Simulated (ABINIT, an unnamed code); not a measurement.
# CsH (Fm-3m): the gap against temperature, part 3 of 5

Wanted: the electron-phonon correction to the gap of CsH (Fm-3m).

ABINIT 10.8.3; DFT LDA, scalar-relativistic, plane waves, PseudoDojo norm-conserving pseudopotentials.

So far, highest frequency (cm⁻¹): step 8 (interpolated phonon bands) 740. The relaxed cell has a = 6.095 Å (conventional setting).

The database entry behind the starting cell differs from later determinations by our own check (0.1 to 0.3 % short, probably kX units), so it need not match the best structure at ambient conditions.

## Step 10: Modes with the sum rule

anaddb reads the merged derivatives, imposes the acoustic sum rule and charge neutrality, and adds the LO-TO term along chosen directions.

anaddb.abi reads:

```
ddb_filepath "gamma_DDB"
output_file "anaddb.abo"
outdata_prefix "anaddb"
asr 1
chneut 1
enunit 2
eivec 1
nph1l 1
qph1l 0.0 0.0 0.0 1.0
dieflag 1
nph2l 3
qph2l 
    1.0 0.0 0.0 0.0
    0.0 0.0 1.0 0.0
    1.0 1.0 1.0 0.0
```

mrgddb.in reads:

```
gamma_DDB
merged
2
dfpt_gammao_DS2_DDB
gso_DDB
```

On the command line:

```
> mrgddb < mrgddb.in > mrgddb.log
> OMP_NUM_THREADS=1 anaddb anaddb.abi > anaddb.log
```

Numbers of over 12 decimals in the logs are rounded to 6 here.

anaddb.abo, the main output file:

```text
[banners, grids, parts of the stress and lines that vanish by symmetry left out]
-outvars_anaddb: echo values of input variables ----------------------

 Flags :
[...]
Dielectric Tensor and Effective Charges
[...]
Effective charge tensors after
[...]
Phonon wavevector (reduced coordinates) :  0.00000  0.00000  0.00000
 Phonon energies in Hartree :
[...]
Phonon energies in meV     :
-  0.000000E+00  0.000000E+00  0.000000E+00  5.606485E+01  5.606485E+01
-  5.606485E+01
 Phonon frequencies in cm-1    :
-  0.000000E+00  0.000000E+00  0.000000E+00  4.521935E+02  4.521935E+02
-  4.521935E+02
 Phonon frequencies in Thz     :
-  0.000000E+00  0.000000E+00  0.000000E+00  1.355642E+01  1.355642E+01
-  1.355642E+01
 Phonon energies in Kelvin  :
-  0.000000E+00  0.000000E+00  0.000000E+00  6.506056E+02  6.506056E+02
-  6.506056E+02
[...]
-  1  0.00000000E+00  0.00000000E+00 -2.02398817E-03
-     0.00000000E+00  0.00000000E+00  0.00000000E+00
-  2  0.00000000E+00  0.00000000E+00 -2.02399343E-03
-     0.00000000E+00  0.00000000E+00  0.00000000E+00
[...]
-  1  0.00000000E+00  2.02398817E-03  0.00000000E+00
-     0.00000000E+00  0.00000000E+00  0.00000000E+00
-  2  0.00000000E+00  2.02399343E-03  0.00000000E+00
-     0.00000000E+00  0.00000000E+00  0.00000000E+00
[...]
-  1  2.02398818E-03  0.00000000E+00  0.00000000E+00
-     0.00000000E+00  0.00000000E+00  0.00000000E+00
-  2  2.02399343E-03  0.00000000E+00  0.00000000E+00
-     0.00000000E+00  0.00000000E+00  0.00000000E+00
[...]
-  1  0.00000000E+00  0.00000000E+00  1.76260529E-04
-     0.00000000E+00  0.00000000E+00  0.00000000E+00
-  2 -1.60413722E-06  3.69181801E-06 -2.32413840E-02
-     0.00000000E+00  0.00000000E+00  0.00000000E+00
[...]
-  1  0.00000000E+00  1.76260527E-04  0.00000000E+00
-     0.00000000E+00  0.00000000E+00  0.00000000E+00
-  2 -4.29529225E-06 -2.32413837E-02 -3.69152149E-06
-     0.00000000E+00  0.00000000E+00  0.00000000E+00
[...]
-  1  1.76260529E-04  0.00000000E+00  0.00000000E+00
-     0.00000000E+00  0.00000000E+00  0.00000000E+00
-  2 -2.32413839E-02  4.29503740E-06  1.60481947E-06
-     0.00000000E+00  0.00000000E+00  0.00000000E+00
[...]
-     1         -0.000000    -0.000000     0.000002     0.000002
-     2         -0.000000    -0.000002    -0.000000     0.000002
-     3         -0.000002     0.000000     0.000000     0.000002
-     4          0.000080    -0.000185     1.165443     1.165443
-     5          0.000215     1.165443     0.000185     1.165443
-     6          1.165443    -0.000215    -0.000080     1.165443
[...]
-   1     Real    0.0000E+00  0.0000E+00  0.0000E+00  0.0000E+00  0.0000E+00  0.0000E+00  0.0000E+00
[...]
-   2     Real    0.0000E+00  0.0000E+00  0.0000E+00  0.0000E+00  0.0000E+00  0.0000E+00  0.0000E+00
[...]
-   3     Real    0.0000E+00  0.0000E+00  0.0000E+00  0.0000E+00  0.0000E+00  0.0000E+00  0.0000E+00
[...]
-   4     Real    3.4953E-12  1.8513E-11  7.3372E-04 -8.0443E-12  5.0642E-08 -1.1655E-07  7.3372E-04
[...]
-   5     Real    2.5061E-11  7.3372E-04  1.8510E-11  1.3560E-07  2.1538E-11  1.1654E-07  7.3372E-04
[...]
-   6     Real    7.3372E-04  2.5058E-11  3.4983E-12 -1.3559E-07 -5.0664E-08  9.3627E-12  7.3372E-04
[...]
Phonon at Gamma, with non-analyticity in the
[...]
Phonon energies in Hartree :
[...]
Phonon energies in meV     :
-  0.000000E+00  0.000000E+00  0.000000E+00  5.606485E+01  5.606485E+01
-  8.971093E+01
 Phonon frequencies in cm-1    :
-  0.000000E+00  0.000000E+00  0.000000E+00  4.521935E+02  4.521935E+02
-  7.235674E+02
 Phonon frequencies in Thz     :
-  0.000000E+00  0.000000E+00  0.000000E+00  1.355642E+01  1.355642E+01
-  2.169201E+01
 Phonon energies in Kelvin  :
-  0.000000E+00  0.000000E+00  0.000000E+00  6.506056E+02  6.506056E+02
-  1.041052E+03
[...]
-  1  0.00000000E+00  0.00000000E+00 -2.02398817E-03
-     0.00000000E+00  0.00000000E+00  0.00000000E+00
-  2  0.00000000E+00  0.00000000E+00 -2.02399343E-03
-     0.00000000E+00  0.00000000E+00  0.00000000E+00
[...]
Phonon at Gamma, with non-analyticity in the
[...]
Phonon energies in Hartree :
[...]
Phonon energies in meV     :
-  0.000000E+00  0.000000E+00  0.000000E+00  5.606485E+01  5.606485E+01
-  8.971093E+01
 Phonon frequencies in cm-1    :
-  0.000000E+00  0.000000E+00  0.000000E+00  4.521935E+02  4.521935E+02
-  7.235674E+02
 Phonon frequencies in Thz     :
-  0.000000E+00  0.000000E+00  0.000000E+00  1.355642E+01  1.355642E+01
-  2.169201E+01
 Phonon energies in Kelvin  :
-  0.000000E+00  0.000000E+00  0.000000E+00  6.506056E+02  6.506056E+02
-  1.041052E+03
[...]
Phonon at Gamma, with non-analyticity in the
[...]
Phonon energies in Hartree :
[...]
Phonon energies in meV     :
-  0.000000E+00  0.000000E+00  0.000000E+00  5.606485E+01  5.606485E+01
-  8.971093E+01
 Phonon frequencies in cm-1    :
-  0.000000E+00  0.000000E+00  0.000000E+00  4.521935E+02  4.521935E+02
-  7.235674E+02
 Phonon frequencies in Thz     :
-  0.000000E+00  0.000000E+00  0.000000E+00  1.355642E+01  1.355642E+01
-  2.169201E+01
 Phonon energies in Kelvin  :
-  0.000000E+00  0.000000E+00  0.000000E+00  6.506056E+02  6.506056E+02
-  1.041052E+03
[...]
-  1  1.64120253E-05 -2.02335928E-03 -4.77079225E-05
-     0.00000000E+00  0.00000000E+00  0.00000000E+00
-  2  1.64131522E-05 -2.02336345E-03 -4.77069621E-05
-     0.00000000E+00  0.00000000E+00  0.00000000E+00
[...]
-  1  2.02388754E-03  1.61302654E-05  1.21322578E-05
-     0.00000000E+00  0.00000000E+00  0.00000000E+00
-  2  2.02389172E-03  1.61292244E-05  1.21312063E-05
-     0.00000000E+00  0.00000000E+00  0.00000000E+00
[...]
-  1  2.99546443E-05  1.06928080E-04 -1.36882724E-04
-     0.00000000E+00  0.00000000E+00  0.00000000E+00
-  2 -3.94976342E-03 -1.40993368E-02  1.80491002E-02
-     0.00000000E+00  0.00000000E+00  0.00000000E+00
[...]
-  1  1.40764233E-04 -9.63235997E-05 -4.44406337E-05
-     0.00000000E+00  0.00000000E+00  0.00000000E+00
-  2 -1.85609088E-02  1.27010498E-02  5.85985891E-03
-     0.00000000E+00  0.00000000E+00  0.00000000E+00
[...]
Direction                     Dielectric constant
[...]
0.00000   0.00000   1.00000      9.33039697
   1.00000   1.00000   1.00000      9.33039697
-
```

Numbers from this step:

- mean static dielectric constant: 9.330
- highest mode moved by the LO-TO term: 723.6 cm⁻¹

No LO-TO term; unit eigenvectors of the mass-weighted matrix, from anaddb's displacements. Modes at Γ, with each element's share of the kinetic energy:

| mode | frequency (cm⁻¹) | symmetry | Cs % | H % |
| --- | --- | --- | --- | --- |
| 1 | 0.0 | acoustic | 99 | 1 |
| 2 | 0.0 | acoustic | 99 | 1 |
| 3 | 0.0 | acoustic | 99 | 1 |
| 4 | 452.2 | T1u | 1 | 99 |
| 5 | 452.2 | T1u | 1 | 99 |
| 6 | 452.2 | T1u | 1 | 99 |

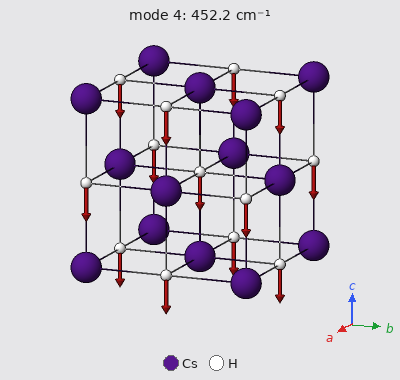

Displacement patterns of mode 4 at Γ; arrows are exaggerated. Some periodic images of atoms are drawn too.

Trace of the oscillator strength, degenerate modes summed. Infrared lines, with heights relative to the strongest:

| position (cm⁻¹) | lines merged | IR intensity, relative |
| --- | --- | --- |
| 452 | 3 | 100 |

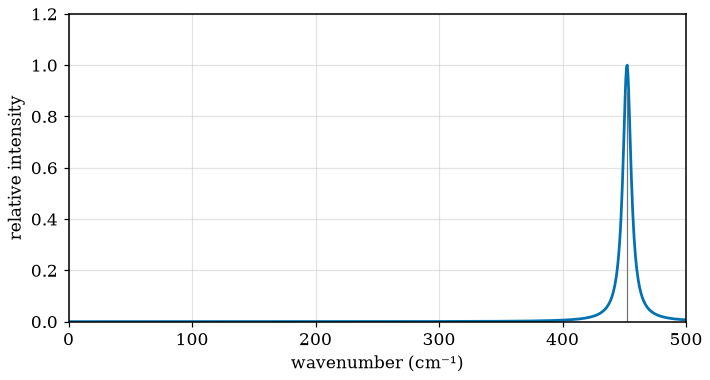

The infrared spectrum, broadened with Lorentzians of width 8 cm⁻¹; bars mark the lines.

Static dielectric tensor (ions relaxed, fixed cell):

```
9.33 0.00 0.00
0.00 9.33 0.00
0.00 0.00 9.33
```

## Step 11: Levels on a dense mesh

The self-energy needs states at k+q for every q of the fine mesh, and a few empty bands; the higher ones come from a Sternheimer equation.

nscf.abi reads:

```
# bands on a dense mesh
iscf -2
getden_filepath "gso_DEN"
tolwfr 1.0d-16
nbdbuf 2
prtwf 1

# basis, mesh and filling
ecut 31.0
ngkpt 12 12 12
nshiftk 1
shiftk 0.0 0.0 0.0
istwfk *1
occopt 1
nband 13
nstep 100
diemac 9.0
prtebands 0
prtgsr 0

# cell and atoms
acell 3*1.0 Angstrom
rprim 
    -3.047439525 0.0 3.047439525
    0.0 3.047439525 3.047439525
    -3.047439525 3.047439525 0.0
ntypat 2
znucl 55 1
natom 2
typat 1 2
xred 
    0.0 0.0 0.0
    0.5 0.5 0.5
pp_dirpath "./pseudo"
pseudos "Cs.upf, H.upf"
```

On the command line:

```
> OMP_NUM_THREADS=1 mpirun -n 2 abinit nscf.abi > nscf.log
```

nscf.abo, the main output file:

```text
[banners, grids, parts of the stress and lines that vanish by symmetry left out]
- input  file    -> nscf.abi
- output file    -> nscf.abo
- root for input  files -> nscfi
[...]
Symmetries : space group Fm -3 m (#225); Bravais cF (face-center cubic)
[...]
mpw =        3178          nfft =       91125          nkpt =          72
[...]
== DATASET  1 ==================================================================
[...]
cutoff_energies: {ecut:  31.0, pawecutdg:  -1.0, }
[...]
-outvars: echo values of variables after computation
            acell      1.8897261259E+00  1.8897261259E+00  1.8897261259E+00 Bohr
================================================================================
```

(Continued in part 4 of 5.)

[Host names and launcher messages were left out of these logs when they were recorded.]

[Logs are printed without paths, hosts, clocks, repeated set-up lines and the standing remarks that a program may print on its own settings, such as how far it seeks lower states.]

[Hosts, paths, dates, database ids (printed as entryN), source tags and the programs' standing remarks are cut or masked in the printed files.]
